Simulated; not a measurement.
# Angle-resolved view of bilayer VO2F, part 2 of 5

How far below the vacuum do the levels of bilayer VO2F lie, and where along the normal do they sit?

DFT, LDA+U, plane-wave PAW, default files, scalar-relativistic (the session's first sound run).

So far. Step 2 (The crystal that the slab is cut from): The starting moments died away, so the state found is non-magnetic.

### Step 3. Relaxation

System of this step: VO2F. The cell holds 8 atoms: 2 F, 4 O and 2 V. Its edges and angles: a = 3.188 Å, b = 4.241 Å, c = 22.500 Å, α = 90.0°, β = 90.0°, γ = 90.0°. It derives from VO2F. How the cell was made: sheets cut from a layered crystal; 2 sheets. Regions: L1, 1 atom (1 F); L2, 2 atoms (1 V and 1 O); L3, 1 atom (1 O); mid, 1 atom (1 F); rest, 3 atoms (2 O and 1 V). Vacuum lies along c.

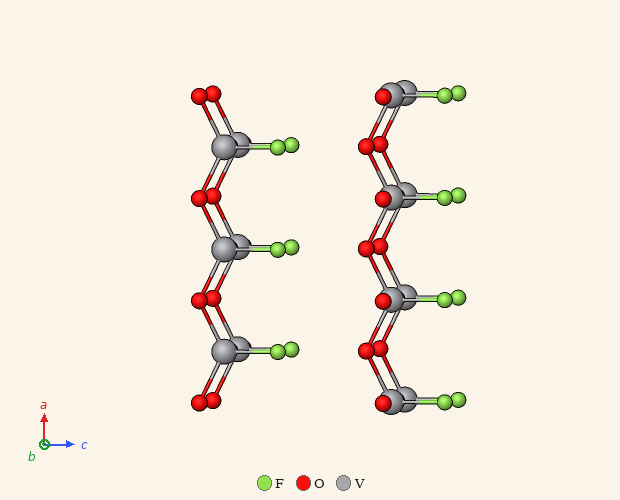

The cell of this step (fluorine green, oxygen red, vanadium grey). Bonds to atoms that aren't drawn are left out. 3×2×1 cells are drawn. Some periodic images of atoms are drawn too.

Levels and vacuum steps follow bond lengths, so the atoms are relaxed first. A dipole correction cancels the field between unlike faces. A dispersion term is on, which sets the spacing of the sheets. Its parameters are those fitted for PBE, a rough choice beside LDA, which binds strongly by itself.

input.yaml reads:

```yaml
crystal:
  lattice:
    - [3.188488, 0.0, 0.0]
    - [0.0, 4.241158423, 0.0]
    - [0.0, 0.0, 22.4998047541]
  atoms:
    - { symbol: F, position: [0.0, 0.19088359, 0.666663774] }
    - { symbol: O, position: [0.0, 0.714697631, 0.590753055] }
    - { symbol: V, position: [0.0, 0.096997755, 0.590251529], spin: 2.0 }
    - { symbol: O, position: [0.5, 0.202976595, 0.55763217] }
    - { symbol: F, position: [0.5, 0.632799561, 0.44236783] }
    - { symbol: O, position: [0.5, 0.156613603, 0.366457111] }
    - { symbol: V, position: [0.5, 0.538913727, 0.365955585], spin: 2.0 }
    - { symbol: O, position: [0.0, 0.644892567, 0.333336226] }
magnetization:
  spin_polarized: true
kpoints:
  mp_grid: { grid: [8, 6, 1] }
scf:
  occupations: { method: fermi_dirac, width: 0.02 }
  n_extra_bands: 8
hamiltonian:
  xc: lda
  pseudopotentials: { kind: paw }
  dispersion: d3bj
  hubbard: [{ species: V, l: d, u_eff: 3.25 }]
output:
  forces: true
  write_potential: true
  volumetric_format: []
efield:
  axis: 3
  dipole_correction: true
relax:
  f_tol: 0.03
  max_steps: 45
  cell: { fix: [c, alpha, beta] }
```

Run with:

```bash
dft run input.yaml --threads 4 --pin off --max-ram 8192MiB --backend cpu --events-out ev --progress --plain --runs-dir out
```

Numbers of over 12 decimals in the logs are rounded to 6 here.

The program printed:

```text
Warning: the band count 40 (scf.n_extra_bands) hosts the net moment |M| = 4.0000 μB (N_el = 64) but caps the reachable moment at 2·n_bands − N_el = 16.0000 μB, below the 42 bands that the automatic rule leaves for it — a moment growing past the seed, or the majority channel's smearing tail, pins there with fewer empty majority states than that count leaves; raise or omit scf.n_extra_bands unless the cap is intended
Warning: the engine holds no damping parameters fitted to this dispersion correction and functional, so the run takes those fitted to pbe (hamiltonian.dispersion, under Limitations)
[...]
Crystal: 8 atoms, lattice volume = 304.262 Å³
Basis set: ecut = 420 eV, 5943 PW (Γ)
Bands: 40, of which v1, the nominal top of the filled ones, is band 32 counted from 1 (31 counted from 0)
Symmetry: 2 space group operations
k-points: 20 of 48 (time reversal used)
[...]
Starting moments: Σ|m| = 4 μB on 2 of 8 sites
[...]
SCF iter   1: F=—  HF=-9534.821149 eV  |F-HF|=—  |Δ(HF+E_count)|=         —  Δρ=9.17e-2 (↑9.17e-2 ↓5.74e-2)  dr2=5.73e1  dr2_m=4.07e0  M=0.000 μB ∫|m|=1.215 μB  β_m=0.30  ethr=3.10e-3  p=-0.000 e·Å  D=-1.49e-6 V/Å  ΔV_dip=0.00 eV  dr2_dipole=4.14e-2  V_vac-E_F(+/−)=9.13/9.13 eV  ⟨swp⟩=6.9  Hψ=6410  notcnv=0
efield: sawtooth ramp at fractional position 0.9500 (placed from the atoms, in the widest stretch of the axis that holds none; the zero of the levels goes with the place), width 0.1000; the density the first Hamiltonian is built on has a dipole p = -0.000 e·Å; the dipole correction subtracts the counter field D = -1.49e-6 V/Å, which shifts the + side's vacuum level by +0.00 eV against the − side's; the planar-averaged density in the ramp window peaks in size at 2.1e-6 e/Å³
[...]
spin=Collinear: Resta preconditioning applied to the charge; magnetization (m = ρ↑ − ρ↓) channel mixes plain (no charge-response kernel on spin).
SCF iter   2: F=—  HF=-9526.393877 eV  |F-HF|=—  |Δ(HF+E_count)|=    8.43e0  Δρ=4.37e-2 (↑3.96e-2 ↓4.37e-2)  dr2=1.74e1  dr2_m=9.47e-1  M=0.000 μB ∫|m|=2.933 μB  β_m=0.30  ethr=3.10e-3  p=-0.070 e·Å  D=-4.15e-2 V/Å  ΔV_dip=0.93 eV  dr2_dipole=3.96e-2  V_vac-E_F(+/−)=9.62/8.69 eV  ⟨swp⟩=3.9  Hψ=4370  notcnv=0  defer=143  κ⁻¹=1.0e0(r=1)
[...]
SCF iter  24: F=-9525.438694 eV  HF=-9525.438694 eV  |F-HF|=3.46e-11  |Δ(HF+E_count)|=  7.28e-11  Δρ=1.62e-7 (↑1.33e-7 ↓1.62e-7)  dr2=1.44e-11  dr2_m=5.71e-11  M=0.000 μB ∫|m|=0.000 μB  ethr=1.00e-12  p=-0.227 e·Å  D=-1.35e-1 V/Å  ΔV_dip=3.03 eV  dr2_dipole=4.12e-13  V_vac-E_F(+/−)=8.90/5.87 eV  ⟨swp⟩=4.1  Hψ=6510  notcnv=0
[...]
SCF 1 converged in 24 iterations: F = -9525.438694 eV  dr2 = 1.44e-11
[...]
relax step   1: F+E_penalty+E_count = -9525.43869448 eV  Δ(F+E_penalty+E_count) = +0.000e0 eV  max|allowed force component| = 1.846e0 eV/Å  Δτ_max = 0.0000 Å  P = -4.460 GPa  Ω = 304.262 Å³  fix = [c, alpha, beta]  reactions: c -4.114 GPa; alpha +0.203 GPa/rad  (24 SCF iters, accepted)
Crystal: 8 atoms, lattice volume = 288.589 Å³
Basis set: ecut = 420 eV, 5633 PW (Γ)
[...]
Starting moments: Σ|m| = 4 μB on 2 of 8 sites; this step starts from the density that it was given
[...]
iter 1 solved again at ethr=1.80e-3 eV; its pass at ethr=3.10e-3 eV (dr2=1.16e0 eV) is discarded
SCF iter   1: F=—  HF=-9525.759417 eV  |F-HF|=—  |Δ(HF+E_count)|=         —  Δρ=2.28e-2 (↑2.28e-2 ↓1.77e-2)  dr2=1.16e0  dr2_m=7.49e-1  M=0.000 μB ∫|m|=0.112 μB  β_m=0.30  ethr=1.80e-3  p=-0.215 e·Å  D=-1.35e-1 V/Å  ΔV_dip=3.03 eV  dr2_dipole=4.96e-3  V_vac-E_F(+/−)=9.02/5.98 eV  ⟨swp⟩=1.0  Hψ=8630  notcnv=0
efield: sawtooth ramp at fractional position 0.9500 (handed on by an earlier solve), width 0.1000; the density the first Hamiltonian is built on has a dipole p = -0.215 e·Å; the dipole correction subtracts the counter field D = -1.35e-1 V/Å, which shifts the + side's vacuum level by +3.03 eV against the − side's; the planar-averaged density in the ramp window peaks in size at 1.9e-6 e/Å³
[...]
SCF iter   2: F=—  HF=-9525.772518 eV  |F-HF|=—  |Δ(HF+E_count)|=   1.31e-2  Δρ=1.45e-2 (↑1.45e-2 ↓1.40e-2)  dr2=4.93e-1  dr2_m=3.82e-1  M=-0.000 μB ∫|m|=0.087 μB  β_m=0.30  ethr=1.80e-3  p=-0.200 e·Å  D=-1.26e-1 V/Å  ΔV_dip=2.82 eV  dr2_dipole=3.86e-5  V_vac-E_F(+/−)=8.78/5.96 eV  ⟨swp⟩=2.2  Hψ=2519  notcnv=0  κ⁻¹=1.0e0(r=1)
[...]
SCF iter  16: F=-9525.854819 eV  HF=-9525.854819 eV  |F-HF|=1.82e-12  |Δ(HF+E_count)|=   3.23e-9  Δρ=5.32e-7 (↑5.32e-7 ↓4.15e-7)  dr2=4.98e-10  dr2_m=4.75e-10  M=0.000 μB ∫|m|=0.000 μB  ethr=1.89e-12  p=-0.191 e·Å  D=-1.20e-1 V/Å  ΔV_dip=2.70 eV  dr2_dipole=7.64e-12  V_vac-E_F(+/−)=8.58/5.88 eV  ⟨swp⟩=5.0  Hψ=8294  notcnv=0
the starting moments were not kept: the SCF closed with an absolute magnetisation of 6.9e-5 μB, where they sum to 4 μB in size (2 sites). That is at most 0.1 of that sum. Measured as dr2_m measures the in/out step, that magnetisation stands 1.0e-9 eV from none, at or under the dr2_threshold of 8.0e-7 eV: it is no larger than a step whose dr2_m would equal this threshold.
SCF 2 converged in 16 iterations: F = -9525.854819 eV  dr2 = 4.98e-10
relax step   2: F+E_penalty+E_count = -9525.85481852 eV  Δ(F+E_penalty+E_count) = -4.161e-1 eV  max|allowed force component| = 7.475e-1 eV/Å  Δτ_max = 0.1908 Å  P = -1.803 GPa  Ω = 288.589 Å³  energy of the carried Pulay correction = +3.386e-2 eV  fix = [c, alpha, beta]  reactions: c -1.852 GPa; alpha +0.139 GPa/rad  (16 SCF iters, dr2 threshold 8.00e-7 eV, accepted)
Crystal: 8 atoms, lattice volume = 278.061 Å³
Basis set: ecut = 420 eV, 5461 PW (Γ)
[...]
SCF iter  15: F=-9525.983654 eV  HF=-9525.983654 eV  |F-HF|=1.16e-10  |Δ(HF+E_count)|=   1.18e-9  Δρ=4.41e-7 (↑3.88e-7 ↓4.41e-7)  dr2=1.17e-10  dr2_m=3.96e-10  M=0.000 μB ∫|m|=0.000 μB  ethr=1.00e-12  p=-0.165 e·Å  D=-1.07e-1 V/Å  ΔV_dip=2.41 eV  dr2_dipole=7.82e-17  V_vac-E_F(+/−)=8.31/5.89 eV  ⟨swp⟩=4.9  Hψ=8099  notcnv=0
[...]
SCF 3 converged in 15 iterations: F = -9525.983654 eV  dr2 = 1.17e-10
[...]
relax step  13: F+E_penalty+E_count = -9525.99349909 eV  Δ(F+E_penalty+E_count) = +8.455e-3 eV  max|allowed force component| = 1.111e-2 eV/Å  Δτ_max = 0.0000 Å  P = -0.035 GPa  Ω = 270.305 Å³  fix = [c, alpha, beta]  reactions: c -0.017 GPa; alpha +0.003 GPa/rad  stress off target by 6.49e-2 GPa on what of the cell is left free  SCF on the basis re-selected at this cell (its energy is not comparable with the rows above)  (8 SCF iters)
relax step  14: F+E_penalty+E_count = -9525.99481114 eV  Δ(F+E_penalty+E_count) = -1.312e-3 eV  max|allowed force component| = 4.079e-3 eV/Å  Δτ_max = 0.0026 Å  P = -0.006 GPa  Ω = 269.806 Å³  energy of the carried Pulay correction = +1.200e-3 eV  fix = [c, alpha, beta]  reactions: c +0.001 GPa; alpha -0.000 GPa/rad  (12 SCF iters, accepted)
[...]
SCF iter   1: F=—  HF=-9525.993813 eV  |F-HF|=—  |Δ(HF+E_count)|=         —  Δρ=7.50e-6 (↑7.44e-6 ↓7.50e-6)  dr2=1.07e-7  dr2_m=2.33e-11  M=0.000 μB ∫|m|=0.000 μB  β_m=0.30  ethr=6.01e-7  p=-0.157 e·Å  D=-1.05e-1 V/Å  ΔV_dip=2.37 eV  dr2_dipole=6.29e-11  V_vac-E_F(+/−)=8.28/5.91 eV  ⟨swp⟩=4.0  Hψ=11358  notcnv=0
[...]
eigensolver tolerance schedule: the retry pair's looser diagonalisation over-reported the residual by 3580.40 of it (diagonalisation noise at 2.27 of the residual, at the tolerance the schedule requests for it); recorded, not acted on — ethr = c·dr2/N_el stays at c = 1.0e-1
[...]
SCF iter   2: F=—  HF=-9525.993686 eV  |F-HF|=—  |Δ(HF+E_count)|=   1.27e-4  Δρ=4.75e-6 (↑4.75e-6 ↓4.71e-6)  dr2=6.12e-8  dr2_m=1.77e-11  M=0.000 μB ∫|m|=0.000 μB  β_m=0.30  ethr=1.68e-10  p=-0.157 e·Å  D=-1.05e-1 V/Å  ΔV_dip=2.37 eV  dr2_dipole=2.13e-10  V_vac-E_F(+/−)=8.28/5.91 eV  ⟨swp⟩=3.4  Hψ=3439  notcnv=0  κ⁻¹=1.0e0(r=1)
[...]
SCF iter   7: F=-9525.993686 eV  HF=-9525.993686 eV  |F-HF|=1.82e-12  |Δ(HF+E_count)|=  1.82e-12  Δρ=6.24e-8 (↑6.24e-8 ↓4.09e-8)  dr2=1.06e-11  dr2_m=1.97e-12  M=0.000 μB ∫|m|=0.000 μB  ethr=1.00e-12  p=-0.157 e·Å  D=-1.05e-1 V/Å  ΔV_dip=2.37 eV  dr2_dipole=4.82e-14  V_vac-E_F(+/−)=8.28/5.91 eV  ⟨swp⟩=6.0  Hψ=6367  notcnv=0
[...]
SCF 15 converged in 7 iterations: F = -9525.993686 eV  dr2 = 1.06e-11
relax step  15: F+E_penalty+E_count = -9525.99368629 eV  Δ(F+E_penalty+E_count) = +1.125e-3 eV  max|allowed force component| = 4.004e-3 eV/Å  Δτ_max = 0.0000 Å  P = -0.009 GPa  Ω = 269.806 Å³  fix = [c, alpha, beta]  reactions: c +0.002 GPa; alpha -0.000 GPa/rad  stress off target by 2.61e-2 GPa on what of the cell is left free  SCF on the basis re-selected at this cell (its energy is not comparable with the rows above)  (7 SCF iters)
[...]
WARN: The output density's exchange-correlation potential varies sharply where the density is thin. Do not read a vacuum level from v_tot or v_xc, or from such a field of the output density. On a cell that repeats whose density bears no net charge and no dipole along the vacuum's axis use v_es (v_loc + v_h of the components); under efield.dipole_correction with no amplitude use v_es + v_field, which holds any externa [...]
SCF converged after 7 iterations
Stability not checked: this state was not tested for a lower state beside it, because the mixer in use, unlike msr1, does not test its closes by its own steps (another_mixer; see scf.mixing.algorithm and scf.lower_state_search)
Magnetization: 0.0000 μB (32.0000 up, 32.0000 down)
Absolute magnetization: 0.0000 μB (∫|ρ↑−ρ↓|, with the PAW one-centre terms)
[...]
Per-site moments (μB) at R_I (Å): [(-8.507965929848311e-8, 0.704247), (-5.694238043281374e-7, 0.659393), (6.592091532923618e-7, 0.659393), (-2.6404800983145094e-7, 0.728601), (-9.315950179266677e-8, 0.703581), (-5.653372887762872e-7, 0.659681), (6.620579738997089e-7, 0.659681), (-2.5987585379813846e-7, 0.729179)]
Free energy (F): -9525.993686 eV
[...]
Internal energy: -9525.993686 eV  (E = F + TS)
E sigma→0 (E₀):  -9525.993686 eV
Fermi energy:    -2.681836 eV
Dipole field:    D = -0.105410 V/Å  (p = -0.157171 e·Å, saw-weighted, corrected)
Work function:   Φ+ = 8.2844 eV   Φ− = 5.9127 eV
Levels:          The Fermi level and band energies are counted from a zero that moves with the ramp; work functions are not
[...]
--- Forces (eV/Å), atoms counted from 1 ---
  atom   1  F      0.00000000     0.00028097     0.00045732
  atom   2  O      0.00000000     0.00303014    -0.00022977
  atom   3  V      0.00000000    -0.00365384     0.00015212
  atom   4  O      0.00000000     0.00070469    -0.00017333
  atom   5  F      0.00000000    -0.00012673    -0.00055477
  atom   6  O      0.00000000     0.00325960    -0.00019729
  atom   7  V      0.00000000    -0.00398555     0.00005978
  atom   8  O      0.00000000     0.00063614    -0.00082433
  max |Σ_I F_I| component: 1.31e-3 eV/Å
--- Stress (GPa, compression-positive) ---
       -0.001876       0.000000       0.000000
        0.000000      -0.026096       0.000167
        0.000000       0.000167       0.001612
  P = ⅓ Tr σ = -0.0088 GPa (-0.088 kbar)
--- Band table (eV; the first three rows and the last of 40) ---
  k-point 0 ↑: bands = [... 28 lower, -5.3143, -4.9690, -4.6810, -4.1922, -1.8617, -1.2907, -0.7576, -0.2071, ... 4 higher]
  k-point 1 ↑: bands = [... 28 lower, -5.2257, -4.8682, -4.7398, -4.1032, -1.6297, -1.1494, -0.5268, -0.0652, ... 4 higher]
  k-point 2 ↑: bands = [... 28 lower, -4.9780, -4.9154, -4.8299, -3.8466, -1.1771, -0.8790, -0.0757, 0.2146, ... 4 higher]
  k-point 19 ↓: bands = [... 28 lower, -4.6581, -4.5353, -4.4407, -3.3485, -1.6730, -1.6206, -0.5641, -0.5441, ... 4 higher]
Occupation matrices written to <dir>
--- The result so far, ahead of a search for a lower minimum behind the relaxation; the run's own can be another ---
--- Relaxed structure (12 steps of the walk, 12 accepted, 3 SCFs on fresh bases) ---
  F+E_penalty+E_count = -9525.99368629 eV   max|allowed force component| = 4.004e-3 eV/Å   (the final SCF, on the basis selected at the relaxed cell)
  cell:  # Å, volume = 269.8056 Å³
    - [3.106449, 0.0, 0.0]
    - [0.0, 3.860184, 0]
    - [0.0, 0, 22.4998047541]
  atoms:
    - { symbol: F, position: [0.0, 0.160541, 0.648778] }
    - { symbol: O, position: [0.0, 0.664543, 0.573766] }
    - { symbol: V, position: [0.0, 0.078642, 0.574211] }
    - { symbol: O, position: [0.500000, 0.170309, 0.540301] }
    - { symbol: F, position: [0.500000, 0.671228, 0.458319] }
    - { symbol: O, position: [0.500000, 0.171788, 0.384394] }
    - { symbol: V, position: [0.500000, 0.586067, 0.383933] }
    - { symbol: O, position: [0.0, 0.675658, 0.349716] }
--- Search for a lower minimum behind the relaxation: the rows below count on from the relaxation's ---
SCF iter   1: F=—  HF=-9535.074705 eV  |F-HF|=—  |Δ(HF+E_count)|=         —  Δρ=1.02e-1 (↑1.02e-1 ↓6.13e-2)  dr2=5.33e1  dr2_m=5.37e0  M=0.000 μB ∫|m|=1.146 μB  β_m=0.30  ethr=3.10e-3  p=0.000 e·Å  D=3.98e-7 V/Å  ΔV_dip=-0.00 eV  dr2_dipole=6.59e-3  V_vac-E_F(+/−)=9.30/9.30 eV  ⟨swp⟩=7.0  Hψ=6583  notcnv=0
efield: sawtooth ramp at fractional position 0.9500 (set: `efield.ramp_position`, or a place that a band, a saddle search or an elastic batch's reference lends), width 0.1000; the density the first Hamiltonian is built on has a dipole p = 0.000 e·Å; the dipole correction subtracts the counter field D = 3.98e-7 V/Å, which shifts the + side's vacuum level by -0.00 eV against the − side's; the planar-averaged density in the ramp window peaks in size at 8.6e-7 e/Å³
[...]
SCF iter   2: F=—  HF=-9526.090200 eV  |F-HF|=—
```

Elapsed: 6.3 min, on 4 threads of Arm Neoverse V1, shared host; peak memory 0.93 GiB; 24 min of CPU time.

Relaxation path:

| step | energy less that of the first step (eV) | largest force component (eV/Å) | pressure (GPa) | volume (Å³) |
| --- | --- | --- | --- | --- |
| 1 | 0.0000 | 1.8465 | -4.46 | 304.26 |
| 2 | -0.4161 | 0.7475 | -1.80 | 288.59 |
| 3 | -0.5450 | 0.3912 | 0.34 | 278.06 |
| 4 | -0.5619 | 0.2896 | 0.50 | 277.12 |
| 5 | -0.5738 | 0.2220 | 0.21 | 274.29 |
| 6 | -0.5853 | 0.2609 | -0.03 | 272.24 |
| 7 | -0.5843 | 0.0366 | 0.09 | 274.15 |
| 8 | -0.5857 | 0.0134 | 0.09 | 273.74 |
| 9 | -0.5846 | 0.0127 | 0.03 | 274.21 |
| 10* | -0.5503 | 0.0123 | -0.21 | 274.21 |
| 11 | -0.5636 | 0.0451 | 0.03 | 270.07 |
| 12 | -0.5633 | 0.0109 | 0.00 | 270.31 |
| 13* | -0.5548 | 0.0111 | -0.04 | 270.31 |
| 14 | -0.5561 | 0.0041 | -0.01 | 269.81 |
| 15* | -0.5550 | 0.0040 | -0.01 | 269.81 |
| 15* | -0.5550 | 0.0040 | -0.01 | 269.81 |

Relaxation steps marked * repeat the geometry before them on a plane-wave basis chosen anew for their cell, so energy and pressure can jump there.

Forces are held to the 2 operations that the run works with; a distortion that breaks them can't arise in this run.

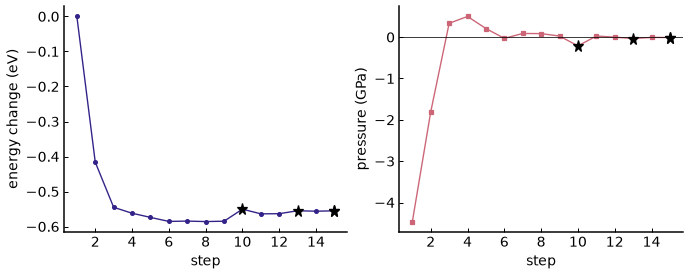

Energy and pressure along the relaxation. Stars mark steps on a basis chosen anew.

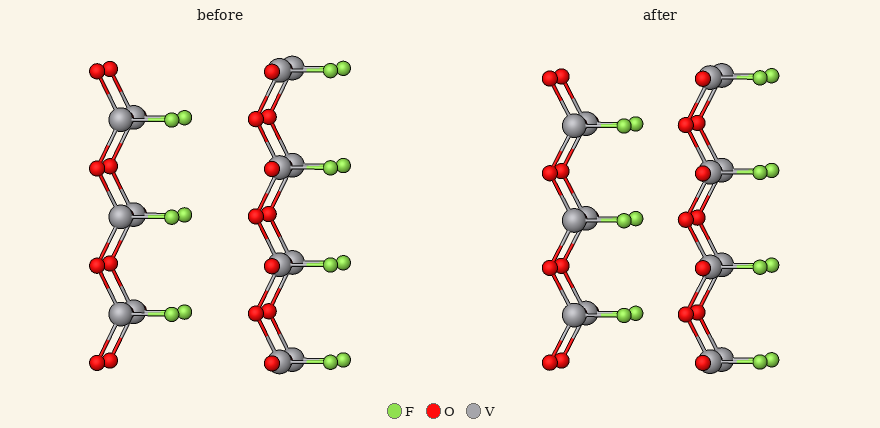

Before and after, at one scale. Bonds to atoms that aren't drawn are left out.

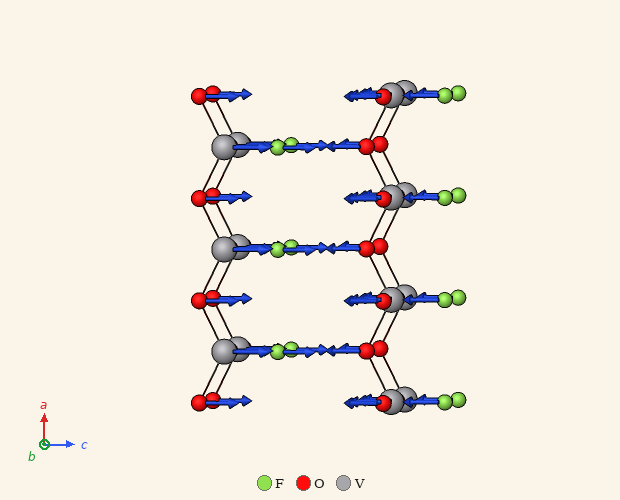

Displacements in the relaxation, exaggerated, measured against the changing cell; the longest in the cell stands for 0.44 Å. Bonds to atoms that aren't drawn are left out. 3×2×1 cells are drawn. Some periodic images of atoms are drawn too.

| cell as run | before | after | change |
| --- | --- | --- | --- |
| a (Å) | 3.188 | 3.106 | -2.6 % |
| b (Å) | 4.241 | 3.860 | -9.0 % |

The atoms that moved most (Å, along periodic axes as changes of fractional coordinates times the final cell, across vacuum about the mean position):

| atom | dx | dy | dz | length |
| --- | --- | --- | --- | --- |
| V7 | 0.000 | 0.182 | 0.404 | 0.444 |
| O2 | 0.000 | -0.194 | -0.382 | 0.428 |
| F1 | 0.000 | -0.117 | -0.402 | 0.419 |
| O4 | 0.000 | -0.126 | -0.390 | 0.410 |
| O6 | 0.000 | 0.059 | 0.404 | 0.408 |
| F5 | 0.000 | 0.148 | 0.359 | 0.388 |
| O8 | 0.000 | 0.119 | 0.369 | 0.387 |
| V3 | 0.000 | -0.071 | -0.361 | 0.368 |

Numbers from this step:

```
free energy                                                         : -9525.9937 eV
Fermi energy                                                        : -2.682 eV
pressure                                                            : -0.008786 GPa
gap on the k-mesh                                                   : 1.161 eV
ionisation potential, upper face                                    : 8.875 eV
upper vacuum level less the lowest empty level (Kohn–Sham affinity) : 7.713 eV
ionisation potential, lower face                                    : 6.503 eV
```

The relaxation ends with a largest force component of 0.0040 eV/Å. The starting moments have collapsed: the run ends non-magnetic.

(Part 2 of 5 ends here.)

[Logs are printed without paths, hosts, clocks, repeated set-up lines and the standing remarks that a program may print on its own settings, such as how far it seeks lower states.]

[Hosts, paths, dates, database ids (printed as entryN), source tags and the programs' standing remarks are cut or masked in the printed files.]

[Maps of the electrostatic potential energy from the program leave out the sawtooth potential of an applied field or a dipole correction, so their vacuum need not be flat; work functions include it.]
